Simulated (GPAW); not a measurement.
# Cost against accuracy in the optics of GaN

Settings are changed, step by step, from a base run on GaN.

Program: GPAW 26.7.0. Level of theory: DFT, PBE, plane-wave PAW (GPAW data sets), scalar-relativistic, RPA, optical limit. Results are calculated unless marked as measured.

### 1. Set-up

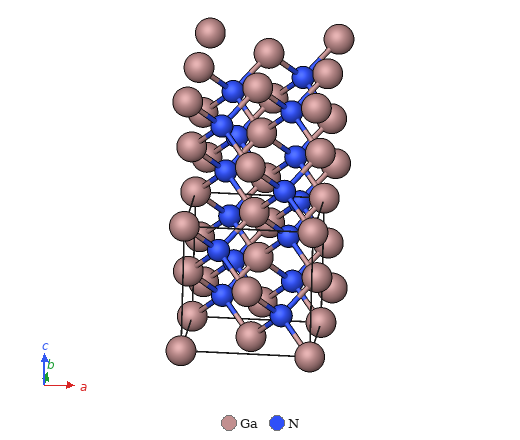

The cell as given, slightly off an axis (gallium pink, nitrogen blue). 1×2×2 cells are drawn. This picture shows the conventional cell, with its axes. Bonds to atoms that aren't drawn are left out. Some periodic images of atoms are drawn too.

Structure file:

```cif
data_structure
_symmetry_space_group_name_H-M 'P 1'
_symmetry_Int_Tables_number 1
_cell_length_a 3.1869
_cell_length_b 3.1869
_cell_length_c 3.1869
_cell_angle_alpha 60.000
_cell_angle_beta 60.000
_cell_angle_gamma 60.000
_cell_volume 22.89
loop_
_atom_site_label
_atom_site_type_symbol
_atom_site_fract_x
_atom_site_fract_y
_atom_site_fract_z
_atom_site_occupancy
Ga1 Ga 0.00000 0.00000 0.00000 1
N2 N 0.25000 0.25000 0.25000 1
```

### 2. Dielectric function, RPA

Local fields let the induced charge screen the field inside the cell, which as a rule lowers ε, most along directions where the density is uneven.

The input, df.py:

```python
from gpaw.response.df import DielectricFunction

df = DielectricFunction('full.gpw', frequencies={'type': 'nonlinear', 'domega0': 0.03, 'omega2': 8},
                        ecut=50,
                        eta=0.15,
                        nbands=18,
                        txt='df.txt')
for direction in ['x']:
    df.get_dielectric_function(xc='RPA', direction=direction, filename=f'df_{direction}.csv')
```

Command:

```console
OMP_NUM_THREADS=1 python df.py
```

Numbers of over 12 decimals in the logs are rounded to 6 here.

What it wrote:

```text
Using integrator: PointIntegrator
NonLinearFrequencyDescriptor(from 0.000 to 49.084 eV, 463 points)
Nonperiodic BCs:  [False False False]
Using integrator: PointIntegrator
NonLinearFrequencyDescriptor(from 0.000 to 49.084 eV, 463 points)
Nonperiodic BCs:  [False False False]

Calculating chi0 body with:
    Ground state adapter containing:
    Number of spins: 1
    Number of kpoints: 2197
    Number of irreducible kpoints: 84
    Number of completely occupied states: 4
    Number of partially occupied states: 4

    Linear response parametrization:
    q_c: [0.0, 0.0, 0.0]
[...]
Calculating chi0 optical extensions with:
    Ground state adapter containing:
    Number of spins: 1
    Number of kpoints: 2197
    Number of irreducible kpoints: 84
    Number of completely occupied states: 4
    Number of partially occupied states: 4

    Linear response parametrization:
    Number of frequency points: 463
    Planewave cutoff: 50.0
    Number of bands: 18
    Number of planewaves: 15
    Broadening (eta): 0.15
Integrating chi0 head and wings.

Symmetries of q_c:
    Direct symmetries (Uq -> q): 24
    Indirect symmetries (TUq -> q): 24
In total 48 allowed symmetries.

84 groups of equivalent kpoints. 96.176604% reduction.

Integral kind: spectral function wings
```

Wall time 4.3 s (1 thread of Intel Xeon at 2.60GHz (Ice Lake), shared host); peak memory 0.2 GiB.

Numbers from this step:

| Property | Result |
| --- | --- |
| electronic dielectric constant ε∞, mean over x, y and z (by symmetry where fewer were run) | 5.821 |
| main peak of Im epsilon, first axis | 7.172 eV |

The Im ε, E ∥ x has structure finer than the step of the table below, so its rows give means over 1 eV, whole bins alone (the curve runs from 0 to 14.0 eV). Peaks (eV: height): 3.6: 2.70, 6.1: 7.28, 7.2: 7.88, 9.6: 5.56, 11.9: 5.25.

Values under the direct gap are tails of Lorentzian lines. Table of Im ε, E ∥ x by photon energy; means over each step:

```csv
photon energy (eV),"Im ε, E ∥ x"
1,0.116
2,0.937
3,1.60
4,2.21
5,3.32
6,5.75
7,7.30
8,5.21
9,4.51
10,4.89
11,4.14
12,4.97
13,3.18
```

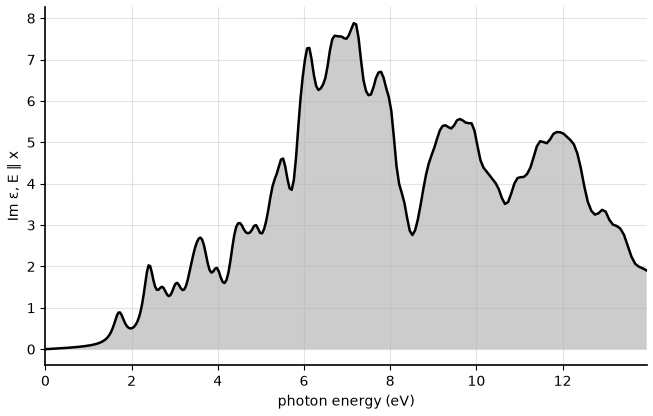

Im ε, E ∥ x against photon energy.

### 3. Scissors of 0.4 eV

A scissors shift moves all empty bands up rigidly, as a cheap stand-in for the quasiparticle correction.

df.py: that of step 2 with these lines changed.

```diff
@@ -6,2 +6,3 @@
                         nbands=18,
+                        eshift=0.4,
                         txt='df.txt')
```

Command:

```console
OMP_NUM_THREADS=1 python df.py
```

What it wrote:

```text
Using integrator: PointIntegrator
NonLinearFrequencyDescriptor(from 0.000 to 49.084 eV, 463 points)
Nonperiodic BCs:  [False False False]
Using integrator: PointIntegrator
NonLinearFrequencyDescriptor(from 0.000 to 49.084 eV, 463 points)
Nonperiodic BCs:  [False False False]

Calculating chi0 body with:
    Ground state adapter containing:
    Number of spins: 1
    Number of kpoints: 2197
    Number of irreducible kpoints: 84
    Number of completely occupied states: 4
    Number of partially occupied states: 4

    Linear response parametrization:
    q_c: [0.0, 0.0, 0.0]
[...]
Calculating chi0 optical extensions with:
    Ground state adapter containing:
    Number of spins: 1
    Number of kpoints: 2197
    Number of irreducible kpoints: 84
    Number of completely occupied states: 4
    Number of partially occupied states: 4

    Linear response parametrization:
    Number of frequency points: 463
    Planewave cutoff: 50.0
    Number of bands: 18
    Number of planewaves: 15
    Broadening (eta): 0.15
Integrating chi0 head and wings.

Symmetries of q_c:
    Direct symmetries (Uq -> q): 24
    Indirect symmetries (TUq -> q): 24
In total 48 allowed symmetries.

84 groups of equivalent kpoints. 96.176604% reduction.

Integral kind: spectral function wings
```

Wall time 4 s (1 thread); peak memory 0.2 GiB.

Read-outs, printed or worked out from the files:

```
electronic dielectric constant ε∞, mean over x, y and z (by symmetry where fewer were run) : 5.519
main peak of Im epsilon, first axis                                                        : 7.572 eV
```

The Im ε has structure finer than the step of the table below, so its rows give means over 1 eV, whole bins alone (the curve runs from 0 to 14.0 eV). Peaks (eV: height): base run 3.6: 2.70, 6.1: 7.28, 7.2: 7.88, 9.6: 5.56, 11.9: 5.25; scissors of 0.4 eV 4.0: 2.69, 6.5: 7.33, 7.6: 7.88, 10.0: 5.57, 12.3: 5.26.

The runs together. Im ε against photon energy; means over each step:

```csv
photon energy (eV),base run,scissors of 0.4 eV
1,0.116,0.0572
2,0.937,0.465
3,1.60,1.44
4,2.21,2.03
5,3.32,2.65
6,5.75,4.69
7,7.30,7.10
8,5.21,6.59
9,4.51,3.84
10,4.89,5.35
11,4.14,4.00
12,4.97,4.92
13,3.18,3.93
```

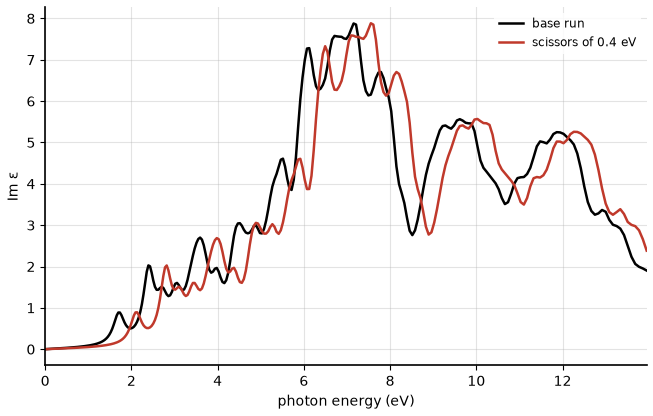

Im ε, plotted against photon energy.

ε∞ goes from 5.82 to 5.52 and the main peak goes from 7.17 to 7.57 eV, at about the same cost.

### 4. Scissors of 0.8 eV

The gap is opened by hand; the transitions move up and the static response falls.

df.py: that of step 3 with these lines changed.

```diff
@@ -6,3 +6,3 @@
                         nbands=18,
-                        eshift=0.4,
+                        eshift=0.8,
                         txt='df.txt')
```

Command:

```console
OMP_NUM_THREADS=1 python df.py
```

What it wrote:

```text
Using integrator: PointIntegrator
NonLinearFrequencyDescriptor(from 0.000 to 49.084 eV, 463 points)
Nonperiodic BCs:  [False False False]
Using integrator: PointIntegrator
NonLinearFrequencyDescriptor(from 0.000 to 49.084 eV, 463 points)
Nonperiodic BCs:  [False False False]

Calculating chi0 body with:
    Ground state adapter containing:
    Number of spins: 1
    Number of kpoints: 2197
    Number of irreducible kpoints: 84
    Number of completely occupied states: 4
    Number of partially occupied states: 4

    Linear response parametrization:
    q_c: [0.0, 0.0, 0.0]
[...]
Calculating chi0 optical extensions with:
    Ground state adapter containing:
    Number of spins: 1
    Number of kpoints: 2197
    Number of irreducible kpoints: 84
    Number of completely occupied states: 4
    Number of partially occupied states: 4

    Linear response parametrization:
    Number of frequency points: 463
    Planewave cutoff: 50.0
    Number of bands: 18
    Number of planewaves: 15
    Broadening (eta): 0.15
Integrating chi0 head and wings.

Symmetries of q_c:
    Direct symmetries (Uq -> q): 24
    Indirect symmetries (TUq -> q): 24
In total 48 allowed symmetries.

84 groups of equivalent kpoints. 96.176604% reduction.

Integral kind: spectral function wings
```

It took 4.1 s on 1 thread; peak memory 0.2 GiB.

Read-outs, printed or worked out from the files:

```
electronic dielectric constant ε∞, mean over x, y and z (by symmetry where fewer were run) : 5.262
main peak of Im epsilon, first axis                                                        : 7.969 eV
```

The Im ε has structure finer than the step of the table below, so its rows give means over 1 eV, whole bins alone (the curve runs from 0 to 14.0 eV). Peaks (eV: height): base run 3.6: 2.70, 6.1: 7.28, 7.2: 7.88, 9.6: 5.56, 11.9: 5.25; scissors of 0.8 eV 4.4: 2.69, 6.9: 7.28, 8.0: 7.90, 10.4: 5.56, 12.7: 5.26.

The runs together. Im ε against photon energy; means over each step:

```csv
photon energy (eV),base run,scissors of 0.8 eV
1,0.116,0.0382
2,0.937,0.247
3,1.60,1.12
4,2.21,1.83
5,3.32,2.27
6,5.75,3.58
7,7.30,6.34
8,5.21,7.14
9,4.51,4.56
10,4.89,5.01
11,4.14,4.53
12,4.97,4.42
13,3.18,4.70
```

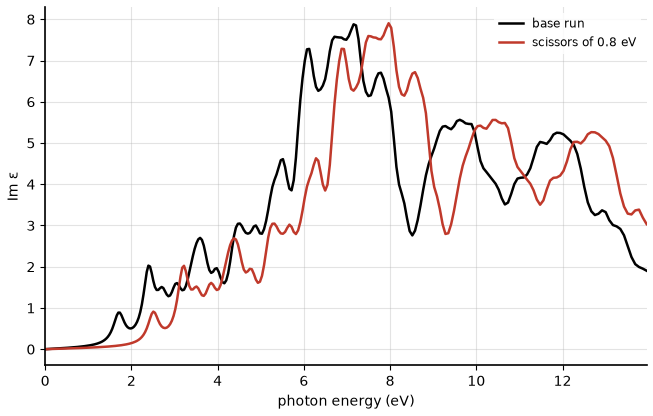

Im ε, plotted against photon energy.

ε∞ goes from 5.82 to 5.26 and the main peak goes from 7.17 to 7.97 eV, at about the same cost.

### 5. Scissors of 1.2 eV

df.py: that of step 4 with these lines changed.

```diff
@@ -6,3 +6,3 @@
                         nbands=18,
-                        eshift=0.8,
+                        eshift=1.2,
                         txt='df.txt')
```

Command:

```console
OMP_NUM_THREADS=1 python df.py
```

What it wrote:

```text
Using integrator: PointIntegrator
NonLinearFrequencyDescriptor(from 0.000 to 49.084 eV, 463 points)
Nonperiodic BCs:  [False False False]
Using integrator: PointIntegrator
NonLinearFrequencyDescriptor(from 0.000 to 49.084 eV, 463 points)
Nonperiodic BCs:  [False False False]

Calculating chi0 body with:
    Ground state adapter containing:
    Number of spins: 1
    Number of kpoints: 2197
    Number of irreducible kpoints: 84
    Number of completely occupied states: 4
    Number of partially occupied states: 4

    Linear response parametrization:
    q_c: [0.0, 0.0, 0.0]
[...]
Calculating chi0 optical extensions with:
    Ground state adapter containing:
    Number of spins: 1
    Number of kpoints: 2197
    Number of irreducible kpoints: 84
    Number of completely occupied states: 4
    Number of partially occupied states: 4

    Linear response parametrization:
    Number of frequency points: 463
    Planewave cutoff: 50.0
    Number of bands: 18
    Number of planewaves: 15
    Broadening (eta): 0.15
Integrating chi0 head and wings.

Symmetries of q_c:
    Direct symmetries (Uq -> q): 24
    Indirect symmetries (TUq -> q): 24
In total 48 allowed symmetries.

84 groups of equivalent kpoints. 96.176604% reduction.

Integral kind: spectral function wings
```

Elapsed: 3.8 s, on 1 thread; peak memory 0.2 GiB.

Read-outs, printed or worked out from the files:

* electronic dielectric constant ε∞, mean over x, y and z (by symmetry where fewer were run): 5.039
* main peak of Im epsilon, first axis: 8.376 eV

The Im ε has structure finer than the step of the table below, so its rows give means over 1 eV, whole bins alone (the curve runs from 0 to 14.0 eV). Peaks (eV: height): base run 3.6: 2.70, 6.1: 7.28, 7.2: 7.88, 9.6: 5.56, 11.9: 5.25; scissors of 1.2 eV 4.8: 2.70, 7.3: 7.29, 8.4: 7.88, 10.8: 5.56, 13.1: 5.27.

The runs together. The Im ε by photon energy; means over each step:

```csv
photon energy (eV),base run,scissors of 1.2 eV
1,0.116,0.0283
2,0.937,0.0921
3,1.60,0.632
4,2.21,1.55
5,3.32,2.08
6,5.75,3.00
7,7.30,5.35
8,5.21,7.28
9,4.51,5.89
10,4.89,4.08
11,4.14,5.16
12,4.97,4.00
13,3.18,5.07
```

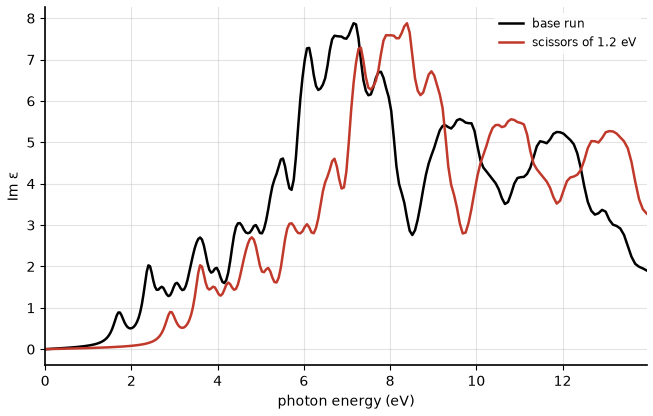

Im ε, plotted against photon energy.

ε∞ goes from 5.82 to 5.04 and the main peak goes from 7.17 to 8.38 eV, at about the same cost.

### 6. Scissors of 1.6 eV

df.py: that of step 5 with these lines changed.

```diff
@@ -6,3 +6,3 @@
                         nbands=18,
-                        eshift=1.2,
+                        eshift=1.6,
                         txt='df.txt')
```

Command:

```console
OMP_NUM_THREADS=1 python df.py
```

What it wrote:

```text
Using integrator: PointIntegrator
NonLinearFrequencyDescriptor(from 0.000 to 49.084 eV, 463 points)
Nonperiodic BCs:  [False False False]
Using integrator: PointIntegrator
NonLinearFrequencyDescriptor(from 0.000 to 49.084 eV, 463 points)
Nonperiodic BCs:  [False False False]

Calculating chi0 body with:
    Ground state adapter containing:
    Number of spins: 1
    Number of kpoints: 2197
    Number of irreducible kpoints: 84
    Number of completely occupied states: 4
    Number of partially occupied states: 4

    Linear response parametrization:
    q_c: [0.0, 0.0, 0.0]
[...]
Calculating chi0 optical extensions with:
    Ground state adapter containing:
    Number of spins: 1
    Number of kpoints: 2197
    Number of irreducible kpoints: 84
    Number of completely occupied states: 4
    Number of partially occupied states: 4

    Linear response parametrization:
    Number of frequency points: 463
    Planewave cutoff: 50.0
    Number of bands: 18
    Number of planewaves: 15
    Broadening (eta): 0.15
Integrating chi0 head and wings.

Symmetries of q_c:
    Direct symmetries (Uq -> q): 24
    Indirect symmetries (TUq -> q): 24
In total 48 allowed symmetries.

84 groups of equivalent kpoints. 96.176604% reduction.

Integral kind: spectral function wings
```

Elapsed: 3.9 s, on 1 thread; peak memory 0.2 GiB.

Read-outs, printed or worked out from the files:

| Quantity | Value |
| --- | --- |
| electronic dielectric constant ε∞, mean over x, y and z (by symmetry where fewer were run) | 4.843 |
| main peak of Im epsilon, first axis | 8.768 eV |

The Im ε has structure finer than the step of the table below, so its rows give means over 1 eV, whole bins alone (the curve runs from 0 to 14.0 eV). Peaks (eV: height): base run 3.6: 2.70, 6.1: 7.28, 7.2: 7.88, 9.6: 5.56, 11.9: 5.25; scissors of 1.6 eV 5.2: 2.68, 7.7: 7.28, 8.8: 7.90, 11.3: 5.57, 13.5: 5.29.

The runs together. The Im ε by photon energy; means over each step:

```csv
photon energy (eV),base run,scissors of 1.6 eV
1,0.116,0.0221
2,0.937,0.0594
3,1.60,0.388
4,2.21,1.25
5,3.32,1.96
6,5.75,2.44
7,7.30,3.93
8,5.21,6.93
9,4.51,6.95
10,4.89,4.05
11,4.14,5.31
12,4.97,4.19
13,3.18,4.71
```

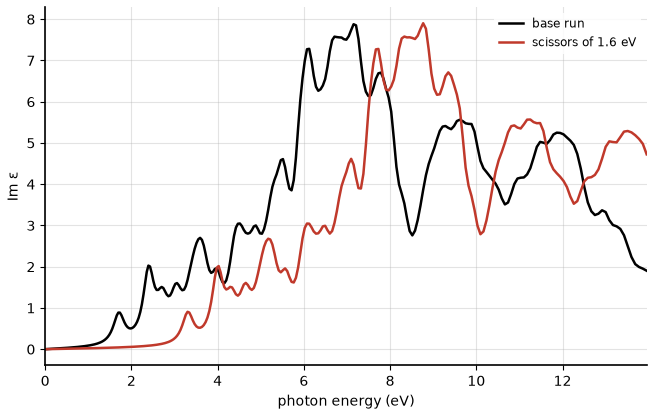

Im ε, plotted against photon energy.

ε∞ goes from 5.82 to 4.84 and the main peak goes from 7.17 to 8.77 eV, at about the same cost.

### 7. Scissors of 2 eV

df.py: that of step 6 with these lines changed.

```diff
@@ -6,3 +6,3 @@
                         nbands=18,
-                        eshift=1.6,
+                        eshift=2.0,
                         txt='df.txt')
```

Command:

```console
OMP_NUM_THREADS=1 python df.py
```

What it wrote:

```text
Using integrator: PointIntegrator
NonLinearFrequencyDescriptor(from 0.000 to 49.084 eV, 463 points)
Nonperiodic BCs:  [False False False]
Using integrator: PointIntegrator
NonLinearFrequencyDescriptor(from 0.000 to 49.084 eV, 463 points)
Nonperiodic BCs:  [False False False]

Calculating chi0 body with:
    Ground state adapter containing:
    Number of spins: 1
    Number of kpoints: 2197
    Number of irreducible kpoints: 84
    Number of completely occupied states: 4
    Number of partially occupied states: 4

    Linear response parametrization:
    q_c: [0.0, 0.0, 0.0]
[...]
Calculating chi0 optical extensions with:
    Ground state adapter containing:
    Number of spins: 1
    Number of kpoints: 2197
    Number of irreducible kpoints: 84
    Number of completely occupied states: 4
    Number of partially occupied states: 4

    Linear response parametrization:
    Number of frequency points: 463
    Planewave cutoff: 50.0
    Number of bands: 18
    Number of planewaves: 15
    Broadening (eta): 0.15
Integrating chi0 head and wings.

Symmetries of q_c:
    Direct symmetries (Uq -> q): 24
    Indirect symmetries (TUq -> q): 24
In total 48 allowed symmetries.

84 groups of equivalent kpoints. 96.176604% reduction.

Integral kind: spectral function wings
```

Run time: 3.9 s. Hardware: 1 thread; peak memory 0.2 GiB.

This step gave:

```
electronic dielectric constant ε∞, mean over x, y and z (by symmetry where fewer were run) : 4.669
main peak of Im epsilon, first axis                                                        : 9.168 eV
```

The Im ε has structure finer than the step of the table below, so its rows give means over 1 eV, whole bins alone (the curve runs from 0 to 14.0 eV). Peaks (eV: height): base run 3.6: 2.70, 6.1: 7.28, 7.2: 7.88, 9.6: 5.56, 11.9: 5.25; scissors of 2 eV 5.6: 2.67, 8.1: 7.29, 9.2: 7.89, 11.6: 5.58.

The runs together. The Im ε by photon energy; means over each step:

```csv
photon energy (eV),base run,scissors of 2 eV
1,0.116,0.0178
2,0.937,0.0441
3,1.60,0.142
4,2.21,0.951
5,3.32,1.61
6,5.75,2.21
7,7.30,3.32
8,5.21,5.76
9,4.51,7.31
10,4.89,5.22
11,4.14,4.52
12,4.97,4.91
13,3.18,4.16
```

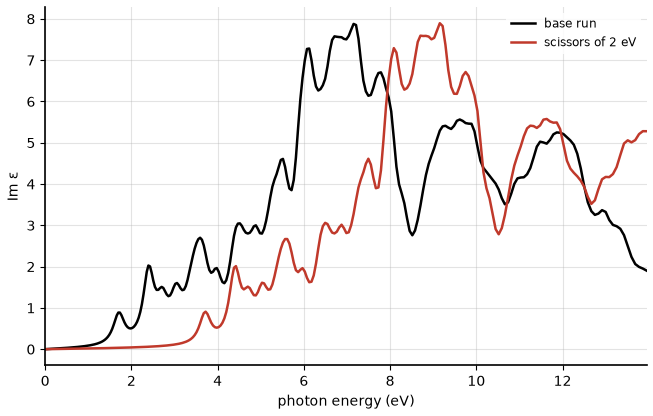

Im ε against photon energy.

ε∞ goes from 5.82 to 4.67 and the main peak goes from 7.17 to 9.17 eV, at about the same cost.

### 8. Cost and result

Times are for 1 thread of Intel Xeon at 2.60GHz (Ice Lake), shared host. The runs compared:

```csv
no.,run,"electronic dielectric constant ε∞, mean over x, y and z (by symmetry where fewer were run)","main peak of Im epsilon, first axis (eV)",time,memory (GiB)
1,"dielectric function, RPA",5.821,7.172,4.3 s,0.2
2,scissors of 0.4 eV,5.519,7.572,4 s,0.2
3,scissors of 0.8 eV,5.262,7.969,4.1 s,0.2
4,scissors of 1.2 eV,5.039,8.376,3.8 s,0.2
5,scissors of 1.6 eV,4.843,8.768,3.9 s,0.2
6,scissors of 2 eV,4.669,9.168,3.9 s,0.2
```

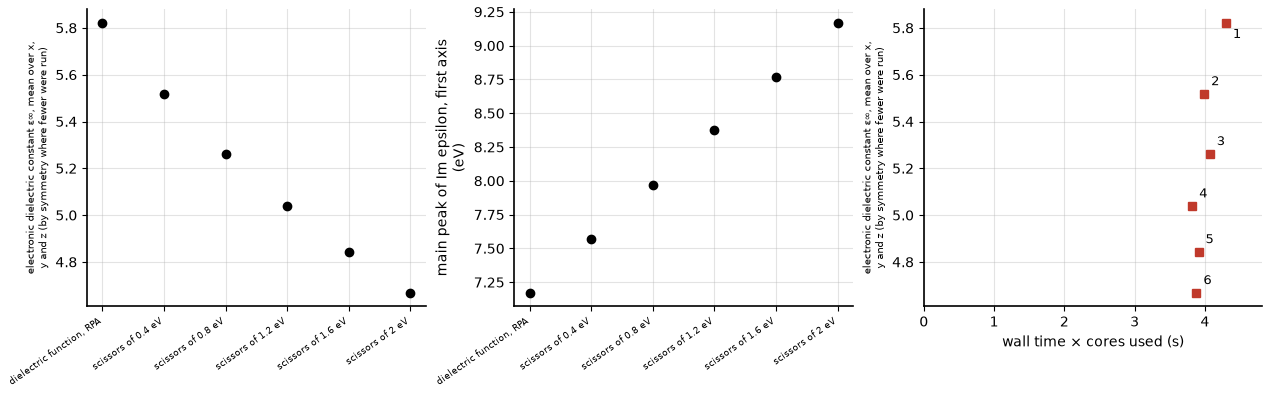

The series as plots; the last panel sets the first result against cost, with the runs numbered as in the table.

### 9. Summary of results

| Item | Value |
| --- | --- |
| electronic dielectric constant ε∞, mean over x, y and z (by symmetry where fewer were run) (RPA) | 5.82 |
| main peak of Im epsilon, first axis | 7.17 eV |

In words: ε∞ moves most in “scissors of 2 eV” (-20 %), “scissors of 1.6 eV” (-17 %) and “scissors of 1.2 eV” (-13 %). Local fields change the static value along x from 6.02 to 5.82 (-3 %). Across the runs of step 8 the electronic dielectric constant ε∞, mean over x, y and z (by symmetry where fewer were run) runs from 4.67 (scissors of 2 eV) to 5.82 (dielectric function, RPA). Excitons and phonon-assisted transitions are missing; PBE gaps are as a rule too small, which pulls the onset down and ε∞ up. The sum runs over mesh points, so small or evenly spaced maxima can still be ripples of the mesh.

[Machine, clock and banner lines and Python warnings are left out of the logs.]

[Logs are printed without paths, hosts, clocks, repeated set-up lines and the standing remarks that a program may print on its own settings, such as how far it seeks lower states.]

[Hosts, paths, dates, database ids (printed as entryN), source tags and the programs' standing remarks are cut or masked in the printed files.]
